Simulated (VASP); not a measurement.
# Sn with optB86b-vdW: from relaxation to properties

What structure and properties does optB86b-vdW give Sn, and how near are they to the measured ones? The steps: full relaxation (optB86b-vdW), second relaxation, single point with fields (optB86b-vdW), band structure (optB86b-vdW), total and projected DOS (optB86b-vdW), core-level energies (optB86b-vdW), independent-particle dielectric function (optB86b-vdW) and zone-centre phonons (optB86b-vdW). The start is a cell from a database of measured crystal structures.

Main program and level: VASP 6.6.1; optB86b-vdW; plane waves and PAW (Sn_d).

The experiments to compare with:

“Unusual Valence State in the Antiperovskites Sr3SnO and Sr3PbO Revealed by X-ray Photoelectron Spectroscopy” (2019, arxiv:1909.12270) quotes from earlier work for Sn, diamond structure (literature experimental value): lattice constant a (cubic lattice constant) 6.489 Å [Cited experimental value used as DFT input; measurement temperature not given].

Report form: the programs' logs are mostly left out.

The database entry behind the starting cell differs from later determinations by our own check (about 0.3 % short, nanocrystals), so it need not match the best structure at ambient conditions.

## Step 1: Starting point

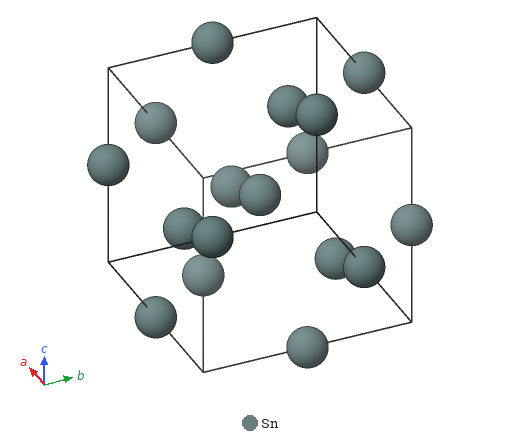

Start, viewed from a free direction; tin teal. This picture shows the conventional cell, with its axes. Some periodic images of atoms are drawn too.

Structure file:

```cif
data_structure
_symmetry_space_group_name_H-M 'P 1'
_symmetry_Int_Tables_number 1
_cell_length_a 4.5726
_cell_length_b 4.5726
_cell_length_c 4.5726
_cell_angle_alpha 60.000
_cell_angle_beta 60.000
_cell_angle_gamma 60.000
_cell_volume 67.61
loop_
_atom_site_label
_atom_site_type_symbol
_atom_site_fract_x
_atom_site_fract_y
_atom_site_fract_z
_atom_site_occupancy
Sn1 Sn 0.00000 0.00000 0.00000 1
Sn2 Sn 0.25000 0.25000 0.25000 1
```

## Step 2: Full relaxation (optB86b-vdW)

Properties are meant for the cell that this level of theory prefers, so cell and atoms are relaxed first (ISIF = 3) until forces and stress are small; EDIFFG sets the threshold. optB86b-vdW pairs nonlocal correlation with a less repulsive exchange of B86b form. LUSE_VDW switches on a nonlocal correlation term for dispersion.

Input file INCAR:

```
SYSTEM = Sn
PREC = Accurate
ENCUT = 400
EDIFF = 1E-06
NELM = 100
ISMEAR = 1
SIGMA = 0.2
LREAL = .FALSE.
ALGO = Normal
GGA = MK
AGGAC = 0
LUSE_VDW = .TRUE.
PARAM1 = 0.1234
PARAM2 = 1
LASPH = .TRUE.
NBANDS = 20
LORBIT = 11
LWAVE = .FALSE.
LCHARG = .FALSE.
KPAR = 2
IBRION = 2
NSW = 60
ISIF = 3
EDIFFG = -0.01
```

Input file POSCAR:

```
Sn
1.0
    0.0000000000      3.2333428000      3.2333428000
    3.2333428000      0.0000000000      3.2333428000
    3.2333428000      3.2333428000      0.0000000000
Sn
2
Direct
    0.0000000000      0.0000000000      0.0000000000
    0.2500000000      0.2500000000      0.2500000000
```

Input file KPOINTS:

```
Automatic mesh
0
Gamma
5 5 5
0 0 0
```

The projector-augmented-wave data sets are Sn_d (PBE family, release 64).

Command:

```bash
$ mpirun -np 2 vasp_std
```

Run time: 94 s. Hardware: 2 MPI ranks of Intel Xeon Platinum 8488C (Sapphire Rapids), shared host; peak memory 0.67 GiB; 2.8 min of CPU time.

The k-mesh is coarse for a metal. The PAW data sets were made with PBE, which is usual practice but a small mismatch for other functionals. The run keeps the 48 symmetry operations of its start, so it cannot find a distortion of lower symmetry.

Relaxation path:

| step | energy less that of the first step (eV) | largest force (eV/Å) | pressure (GPa) | volume (Å³) |
| --- | --- | --- | --- | --- |
| 1 | 0.0000 | 0.0000 | 2.72 | 67.61 |
| 2 | -0.0270 | 0.0000 | -0.93 | 73.38 |
| 3 | -0.0324 | 0.0000 | 0.01 | 71.62 |

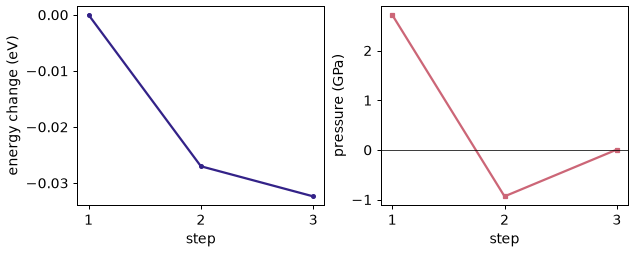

Energy and pressure along the relaxation.

| conventional cell, symmetrised | before | after | change |
| --- | --- | --- | --- |
| a (Å) | 6.467 | 6.592 | +1.9 % |
| b (Å) | 6.467 | 6.592 | +1.9 % |
| c (Å) | 6.467 | 6.592 | +1.9 % |
| volume (Å³/atom) | 33.80 | 35.81 | +5.9 % |

The relaxed structure:

```xyz
2
Lattice="0.0000 3.2961 3.2961 3.2961 0.0000 3.2961 3.2961 3.2961 0.0000" Properties=species:S:1:pos:R:3 pbc="T T T"
Sn    0.0000    0.0000    0.0000
Sn    1.6480    1.6480    1.6480
```

Numbers from this step:

* electrons: 28
* bands: 20
* irreducible k-points: 10
* symmetry operations: 48
* free energy (TOTEN): -1.272 eV
* energy at zero smearing: -1.273 eV
* Fermi energy: 4.899 eV
* pressure: 0.007357 GPa
* metallic: yes
* SCF cycles over all ionic steps: 28

It ends with forces that vanish by symmetry and a pressure of 0.01 GPa. The volume lies +5.9 % from that of the database's start.

## Step 3: Second relaxation

The basis stayed that of the start cell while the cell moved. A rerun from the cell reached resets it; the error of the finite cutoff stays.

INCAR is that of step 2.

Input file POSCAR:

```
Sn
1.0
    0.0000000000      3.2960617611      3.2960617611
    3.2960617611      0.0000000000      3.2960617611
    3.2960617611      3.2960617611      0.0000000000
Sn
2
Direct
    0.0000000000      0.0000000000      0.0000000000
    0.2500000000      0.2500000000      0.2500000000
```

KPOINTS is that of step 2.

Command:

```bash
$ mpirun -np 2 vasp_std
```

Elapsed: 56 s, on 2 MPI ranks; peak memory 0.67 GiB; 1.7 min of CPU time.

Little changed from the start: no atom moved by 0.005 Å and no cell edge by 0.1 %.

Numbers from this step:

```
free energy (TOTEN)             : -1.274 eV
energy at zero smearing         : -1.275 eV
Fermi energy                    : 4.878 eV
pressure                        : -0.01059 GPa
SCF cycles over all ionic steps : 18
```

It ends with forces that vanish by symmetry and a pressure of -0.01 GPa.

## Step 4: Single point with fields (optB86b-vdW)

The relaxed cell gets a fresh self-consistent run, on a basis set for its own volume, to fix the density and to check the remaining stress.

INCAR: that of step 3 with these lines changed.

```diff
@@ -18,7 +18,5 @@
 LWAVE = .FALSE.
-LCHARG = .FALSE.
-KPAR = 2
-IBRION = 2
-NSW = 60
-ISIF = 3
-EDIFFG = -0.01
+LCHARG = .TRUE.
+ISIF = 2
+LELF = .TRUE.
+LVHAR = .TRUE.
```

Input file POSCAR:

```
Sn
1.0
    0.0000000000      3.2979293446      3.2979293446
    3.2979293446      0.0000000000      3.2979293446
    3.2979293446      3.2979293446      0.0000000000
Sn
2
Direct
    0.0000000000      0.0000000000      0.0000000000
    0.2500000000      0.2500000000      0.2500000000
```

KPOINTS is that of step 3.

Command:

```bash
$ mpirun -np 2 vasp_std
```

The job ended after 19 s (2 MPI ranks; peak memory 0.51 GiB).

This step gave:

| Property | Result |
| --- | --- |
| SCF cycles | 12 |
| pressure | -0.01613 GPa |

Valence electrons inside each PAW sphere by angular momentum. Sphere charges, by row:

| atom | s (e) | p (e) | d (e) | tot (e) |
| --- | --- | --- | --- | --- |
| Sn1 | 1.165 | 1.174 | 9.963 | 12.3 |
| Sn2 | 1.165 | 1.174 | 9.963 | 12.3 |

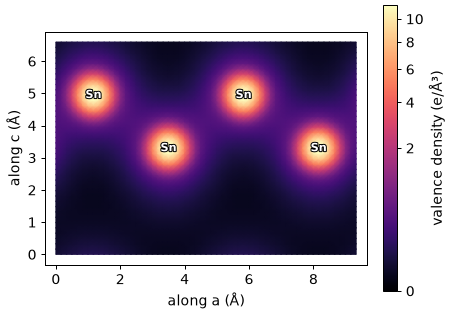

Valence density in the ac plane of a cell with a along [110], b along [-110] and c along [001] of the cube at fractional y = 0.000, with atoms of Sn within 0.2 Å of it. It is the smooth field of the valence electrons, not physical close to the nuclei. The map starts off the cell's origin, so that atoms lie inside it. The colour scale is stretched toward low values.

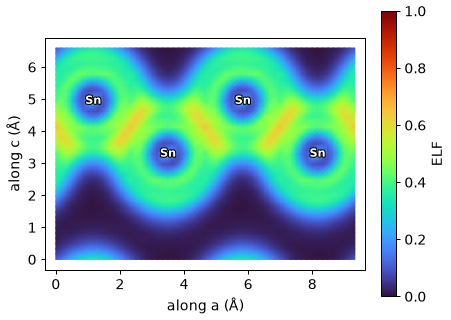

ELF in the ac plane of a cell with a along [110], b along [-110] and c along [001] of the cube at fractional y = 0.000, with atoms of Sn within 0.2 Å of it. It is the smooth field of the valence electrons, not physical close to the nuclei. The map starts off the cell's origin, so that atoms lie inside it.

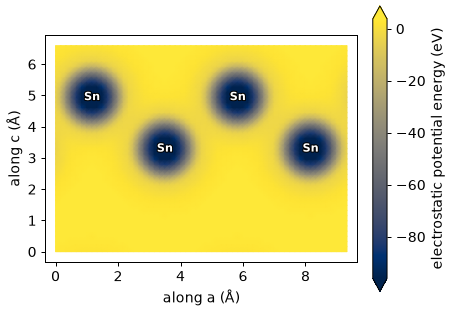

Electrostatic potential energy in the ac plane of a cell with a along [110], b along [-110] and c along [001] of the cube at fractional y = 0.000, with atoms of Sn within 0.2 Å of it. With pseudopotentials it is smooth inside the atoms' cores, unlike the true potential. The map starts off the cell's origin, so that atoms lie inside it.

In this run the pressure is -0.02 GPa, small enough to go on.

## Step 5: Band structure (optB86b-vdW)

Levels along the symmetry lines show where the bands peak and cross; KPOINTS_OPT computes them in the converged potential.

INCAR: that of step 4 with these lines changed.

```diff
@@ -15,8 +15,6 @@
 LASPH = .TRUE.
-NBANDS = 20
+NBANDS = 26
 LORBIT = 11
 LWAVE = .FALSE.
-LCHARG = .TRUE.
-ISIF = 2
-LELF = .TRUE.
-LVHAR = .TRUE.
+LCHARG = .FALSE.
+KPAR = 2
```

POSCAR is that of step 4.

KPOINTS is that of step 4.

Input file KPOINTS_OPT:

```
Line mode
16
Line-mode
Reciprocal
  0.00000000   0.00000000   0.00000000 GAMMA
  0.50000000   0.00000000   0.50000000 X

  0.50000000   0.00000000   0.50000000 X
  0.50000000   0.25000000   0.75000000 W

  0.50000000   0.25000000   0.75000000 W
  0.37500000   0.37500000   0.75000000 K

  0.37500000   0.37500000   0.75000000 K
  0.00000000   0.00000000   0.00000000 GAMMA

  0.00000000   0.00000000   0.00000000 GAMMA
  0.50000000   0.50000000   0.50000000 L

  0.50000000   0.50000000   0.50000000 L
  0.62500000   0.25000000   0.62500000 U

  0.62500000   0.25000000   0.62500000 U
  0.50000000   0.25000000   0.75000000 W

  0.50000000   0.25000000   0.75000000 W
  0.50000000   0.50000000   0.50000000 L

  0.50000000   0.50000000   0.50000000 L
  0.37500000   0.37500000   0.75000000 K

  0.62500000   0.25000000   0.62500000 U
  0.50000000   0.00000000   0.50000000 X
```

Command:

```bash
$ mpirun -np 2 vasp_std
```

It took 79 s on 2 MPI ranks; peak memory 0.69 GiB.

Spin-orbit coupling is off here; with elements this heavy it splits and shifts levels by tenths of an eV or more.

This step gave:

```
bands    : 26
pressure : -0.01824 GPa
```

Electronic bands along the path, in eV, zero at the Fermi level; # counts the bands kept:

| point | #1 | #2 | #3 | #4 | #5 | #6 | #7 | #8 |
| --- | --- | --- | --- | --- | --- | --- | --- | --- |
| Γ | -10.15 | -0.91 | 0.26 | 0.26 | 0.26 | 2.29 | 2.29 | 2.29 |
| X | -7.22 | -7.22 | -2.14 | -2.14 | 1.01 | 1.01 | 7.53 | 7.53 |
| W | -7.17 | -7.17 | -2.68 | -2.68 | 3.40 | 3.40 | 4.18 | 4.18 |
| K | -7.61 | -6.75 | -2.99 | -1.80 | 1.26 | 3.43 | 5.68 | 5.96 |
| Γ | -10.15 | -0.91 | 0.26 | 0.26 | 0.26 | 2.29 | 2.29 | 2.29 |
| L | -8.62 | -5.98 | -0.88 | -0.88 | 0.02 | 3.36 | 3.36 | 5.82 |
| U | -7.61 | -6.75 | -2.99 | -1.80 | 1.26 | 3.43 | 5.68 | 5.96 |
| W | -7.17 | -7.17 | -2.68 | -2.68 | 3.40 | 3.40 | 4.18 | 4.18 |
| L | -8.62 | -5.98 | -0.88 | -0.88 | 0.02 | 3.36 | 3.36 | 5.82 |
| K | -7.61 | -6.75 | -2.99 | -1.80 | 1.26 | 3.43 | 5.68 | 5.96 |
| jump to U | -7.61 | -6.75 | -2.99 | -1.80 | 1.26 | 3.43 | 5.68 | 5.96 |
| X | -7.22 | -7.22 | -2.14 | -2.14 | 1.01 | 1.01 | 7.53 | 7.53 |

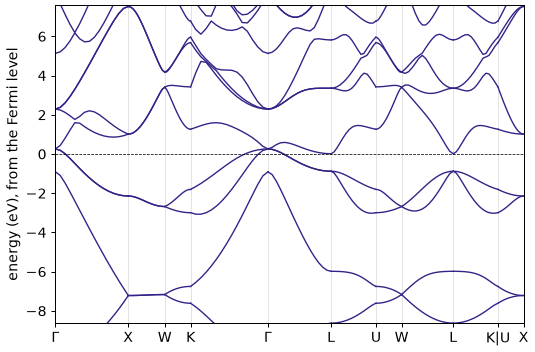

Electronic bands along the path.

There is no gap at this level.

## Step 6: Total and projected DOS (optB86b-vdW)

A density of states needs more k-points than a total energy; ISMEAR = -5 takes tetrahedra, and LORBIT projects the states on the PAW spheres. The mesh is finer than in the run before.

INCAR: that of step 5 with these lines changed.

```diff
@@ -5,3 +5,3 @@
 NELM = 100
-ISMEAR = 1
+ISMEAR = -5
 SIGMA = 0.2
@@ -20 +20,2 @@
 KPAR = 2
+NEDOS = 2001
```

POSCAR is that of step 5.

Input file KPOINTS:

```
Automatic mesh
0
Gamma
8 8 8
0 0 0
```

Command:

```bash
$ mpirun -np 2 vasp_std
```

The job ended after 39 s (2 MPI ranks; peak memory 0.7 GiB).

With tetrahedra the forces and stress of a metal are not exact derivatives of the energy.

Numbers from this step:

* irreducible k-points: 29
* free energy (TOTEN): -1.340 eV
* Fermi energy: 5.021 eV
* pressure: -0.2051 GPa
* DOS at the Fermi level: 0.03935 states/eV/cell

The density of states has structure finer than the step of the table below, so its rows give means over 1 eV, whole bins alone (the curve runs from -12.0 to 7.83 eV). Peaks (eV: height): total -2.1: 2.24, 1.3: 2.35, 3.1: 2.36, 4.2: 2.25; Sn p -3.0: 0.846, -2.1: 1.07, 3.1: 0.749, 5.3: 0.775; Sn s -8.8: 0.826, -6.1: 0.681, 1.3: 0.414; Sn d 3.1: 0.201, 4.2: 0.219, 5.3: 0.161, 7.5: 0.292.

States under -12.0 eV and over 7.8 eV are left out. The density of states by energy, zero at the Fermi level; means over each step; values in states/eV/cell:

| energy (eV) | total | Sn p | Sn s | Sn d |
| --- | --- | --- | --- | --- |
| -11 | 0 | 0 | 0 | 0 |
| -10 | 0.270 | 0.00432 | 0.163 | 6.1e-4 |
| -9 | 0.942 | 0.0342 | 0.569 | 0.00628 |
| -8 | 0.765 | 0.0438 | 0.459 | 0.00743 |
| -7 | 0.410 | 0.0424 | 0.234 | 0.00541 |
| -6 | 0.923 | 0.130 | 0.482 | 0.0119 |
| -5 | 0.385 | 0.0618 | 0.199 | 0.00620 |
| -4 | 0.186 | 0.0324 | 0.0972 | 0.00354 |
| -3 | 1.04 | 0.440 | 0.0605 | 0.0121 |
| -2 | 1.83 | 0.886 | 0.0445 | 0.0298 |
| -1 | 1.11 | 0.593 | 0.00900 | 0.0296 |
| 0 | 0.167 | 0.0766 | 0.0168 | 0.00638 |
| 1 | 1.18 | 0.331 | 0.225 | 0.0555 |
| 2 | 1.37 | 0.399 | 0.175 | 0.0803 |
| 3 | 1.59 | 0.524 | 0.0844 | 0.128 |
| 4 | 1.67 | 0.548 | 0.0462 | 0.158 |
| 5 | 1.40 | 0.505 | 0.0443 | 0.118 |
| 6 | 1.07 | 0.299 | 0.0354 | 0.108 |
| 7 | 1.82 | 0.326 | 0.0568 | 0.237 |

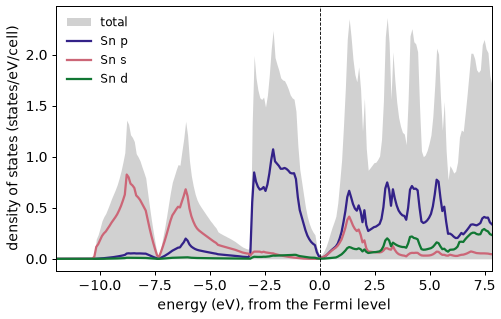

Density of states against energy.

The finer mesh and the other smearing move the Fermi level by +0.14 eV from the 5×5×5 run, one measure of the sampling error in the zero of the bands above. Of the states within 0.3 eV of the Fermi level, the largest shares in the PAW spheres are Sn p 47 % and Sn s 9 %. The rest lies in smaller channels or between the spheres.

## Step 7: Core-level energies (optB86b-vdW)

ICORELEVEL = 1 prints the core eigenvalues in the potential of the ground state.

INCAR: that of step 6 with these lines changed.

```diff
@@ -5,3 +5,3 @@
 NELM = 100
-ISMEAR = -5
+ISMEAR = 1
 SIGMA = 0.2
@@ -15,3 +15,3 @@
 LASPH = .TRUE.
-NBANDS = 26
+NBANDS = 20
 LORBIT = 11
@@ -20,2 +20,2 @@
 KPAR = 2
-NEDOS = 2001
+ICORELEVEL = 1
```

POSCAR is that of step 6.

Input file KPOINTS:

```
Automatic mesh
0
Gamma
5 5 5
0 0 0
```

Command:

```bash
$ mpirun -np 2 vasp_std
```

Elapsed: 33 s, on 2 MPI ranks; peak memory 0.67 GiB.

These are scalar-relativistic Kohn-Sham levels of the ground state, with no core hole, so they are not binding energies.

This step gave:

```yaml
bands: 20
irreducible_k_points: 10
free_energy_toten: -1.274 eV
fermi_energy: 4.878 eV
pressure: -0.01613 GPa
```

Kohn-Sham core levels. Core levels, by row:

| atom | shell | level below the Fermi level (eV) |
| --- | --- | --- |
| Sn1 | 1s | 29002 |
| Sn1 | 2s | 4374 |
| Sn1 | 2p | 3926 |
| Sn1 | 3s | 840.1 |
| Sn1 | 3p | 693.6 |
| Sn1 | 3d | 468.4 |
| Sn1 | 4s | 129 |
| Sn1 | 4p | 84.73 |
| Sn2 | 1s | 29002 |
| Sn2 | 2s | 4374 |
| Sn2 | 2p | 3926 |
| Sn2 | 3s | 840.1 |
| Sn2 | 3p | 693.6 |
| Sn2 | 3d | 468.4 |
| Sn2 | 4s | 129 |
| Sn2 | 4p | 84.73 |

Atoms of one element give levels within 0.1 eV of each other.

## Step 8: Independent-particle dielectric function (optB86b-vdW)

LOPTICS sums transitions from filled to empty bands. The mesh is finer than in the run before. NBANDS is raised for it.

INCAR: that of step 7 with these lines changed.

```diff
@@ -15,3 +15,3 @@
 LASPH = .TRUE.
-NBANDS = 20
+NBANDS = 30
 LORBIT = 11
@@ -20,2 +20,4 @@
 KPAR = 2
-ICORELEVEL = 1
+LOPTICS = .TRUE.
+NEDOS = 1500
+CSHIFT = 0.1
```

POSCAR is that of step 7.

Input file KPOINTS:

```
Automatic mesh
0
Gamma
8 8 8
0 0 0
```

Command:

```bash
$ mpirun -np 2 vasp_std
```

The job ended after 49 s (2 MPI ranks; peak memory 0.79 GiB).

These are independent-particle spectra without excitons or local fields, and fine structure depends on the mesh and on CSHIFT. The intraband (Drude) part is not in this spectrum.

This step gave:

```yaml
bands: 30
irreducible_k_points: 29
free_energy_toten: -1.340 eV
energy_at_zero_smearing: -1.340 eV
fermi_energy: 4.940 eV
pressure: -0.1047 GPa
```

The imaginary dielectric function, xx has structure finer than the step of the table below, so its rows give means over 2 eV, whole bins alone (the curve runs from 0 to 25.0 eV). Peaks (eV: height): 0.8: 62.9, 3.0: 29.7, 4.2: 17.0.

Table of imaginary dielectric function, xx by photon energy; means over each step:

| photon energy (eV) | imaginary dielectric function, xx |
| --- | --- |
| 2 | 19.3 |
| 4 | 12.2 |
| 6 | 2.79 |
| 8 | 1.30 |
| 10 | 0.581 |
| 12 | 0.321 |
| 14 | 0.173 |
| 16 | 0.0939 |
| 18 | 0.0543 |
| 20 | 0.0254 |
| 22 | 0.107 |

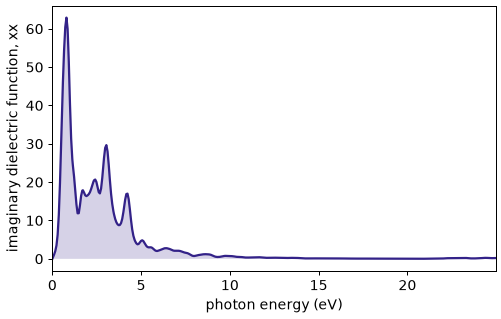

Imaginary dielectric function, xx against photon energy.

Real dielectric function, xx against photon energy:

| photon energy (eV) | real dielectric function, xx |
| --- | --- |
| 0 | 50.2 |
| 2 | 9.25 |
| 4 | -0.261 |
| 6 | -3.04 |
| 8 | -1.82 |
| 10 | -0.889 |
| 12 | -0.354 |
| 14 | -0.0290 |
| 16 | 0.314 |
| 18 | 0.491 |
| 20 | 0.642 |
| 22 | 0.880 |
| 24 | 0.843 |

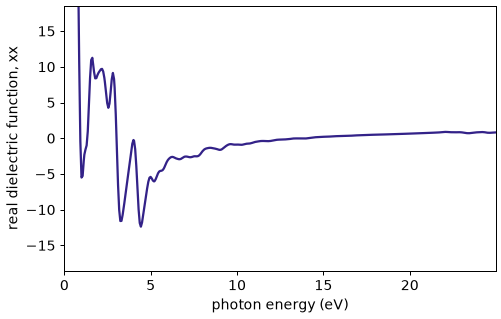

Real dielectric function, xx, plotted against photon energy. Below 1 eV the curve runs off the scale.

## Step 9: Zone-centre phonons (optB86b-vdW)

Zone-centre modes test whether the atoms sit at a minimum within this cell. IBRION = 6 takes the force constants from differences of forces between displaced cells, so the forces must be tight.

Input file INCAR:

```
SYSTEM = Sn
PREC = Accurate
ENCUT = 400
EDIFF = 1E-08
NELM = 100
ISMEAR = 1
SIGMA = 0.2
LREAL = .FALSE.
ALGO = Normal
GGA = MK
AGGAC = 0
LUSE_VDW = .TRUE.
PARAM1 = 0.1234
PARAM2 = 1
LASPH = .TRUE.
NBANDS = 20
LORBIT = 11
LWAVE = .FALSE.
LCHARG = .FALSE.
KPAR = 2
IBRION = 6
NFREE = 2
POTIM = 0.015
ISIF = 2
NSW = 1
```

POSCAR is that of step 8.

Input file KPOINTS:

```
Automatic mesh
0
Gamma
10 10 10
0 0 0
```

Command:

```bash
$ mpirun -np 2 vasp_std
```

Elapsed: 3 min, on 2 MPI ranks; peak memory 1 GiB; 5.3 min of CPU time.

The last energy, forces, stress and levels in OUTCAR belong to the last displaced cell, not to the cell of POSCAR.

Numbers from this step:

- bands: 20
- irreducible k-points: 47
- pressure of the cell: -0.1168 GPa
- largest force of the cell: 0 eV/Å

Modes at Γ:

| mode | frequency (cm⁻¹) | symmetry |
| --- | --- | --- |
| 1 | 0.0 | acoustic |
| 2 | 0.0 | acoustic |
| 3 | 0.0 | acoustic |
| 4 | 172.4 | T2g |
| 5 | 172.4 | T2g |
| 6 | 172.4 | T2g |

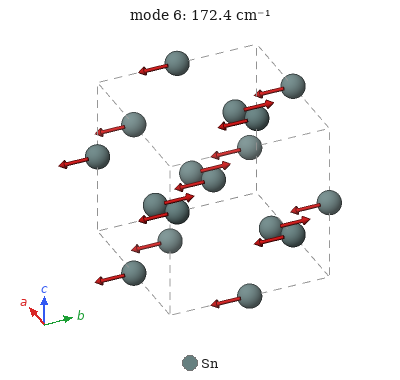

Displacement patterns of mode 6 at Γ; arrows are exaggerated. Some periodic images of atoms are drawn too.

The three acoustic modes come out at zero, and all others are real. By the characters of their eigenvectors the optical modes sort into (cm⁻¹) Raman active: T2g 172. With a centre of inversion no mode is active in both.

## Step 10: Summary of results

```json
{
  "relaxed volume": "35.87 Å³/atom",
  "relaxed conventional cell a, b, c": "6.596, 6.596, 6.596 Å",
  "space group after relaxing, within 0.02 Å": "Fd-3m (No. 227)",
  "band gap": "none, a metal",
  "DOS at the Fermi level": "0.0394 states/eV/cell",
  "shallowest level of the frozen cores": "Sn1 4p, 84.7 eV deep",
  "highest zone-centre mode": "172 cm⁻¹"
}
```

**Reading.** With optB86b-vdW, Sn relaxes to 35.87 Å³/atom in space group Fd-3m (held by the symmetry of the run) and comes out as a metal. Against the listed cell the volume lies +6.1 %. Band structure (optB86b-vdW): Of the bands kept, 2 cross the Fermi level on this path. Zone-centre phonons (optB86b-vdW): The highest mode in this list at Γ lies at 172.4 cm⁻¹. Spin-orbit coupling is left out, and with elements this heavy it would split and shift bands near the Fermi level. The k-sampling is coarse for a metal, so the Fermi level, pressures and the shape of the cell carry errors. Modes at Γ alone can't show that the crystal is stable at other wave vectors. No search among competing phases was made. All values are for a static lattice at zero temperature.

Computed beside measured:

| quantity | measured | optB86b-vdW |
| --- | --- | --- |
| lattice constant a (Å) | 6.489 | 6.596 (+1.6 %) |

Measured values from arxiv:1909.12270 (2019).

**Verdict.** The lattice constant a is off by +1.6 %: a clear miss. The grades are ours: good and fair within 0.7 and 1.5 % for the lattice constant a. Zero-point motion and thermal expansion are not in the computed lattice constants. As a rule both would widen the computed cell, so the excess over experiment is if anything larger than shown.

[Lines on the potential files, build, host, timing and source positions are cut from VASP's logs without a mark.]

[Logs are printed without paths, hosts, clocks, repeated set-up lines and the standing remarks that a program may print on its own settings, such as how far it seeks lower states.]

[Hosts, paths, dates, database ids (printed as entryN), source tags and the programs' standing remarks are cut or masked in the printed files.]

[A measured line is paired with the nearest computed mode of its activity, which favours agreement.]

[In band tables of VASP the shares of atoms and orbitals are scaled to a sum of 1 inside the atoms' spheres.]
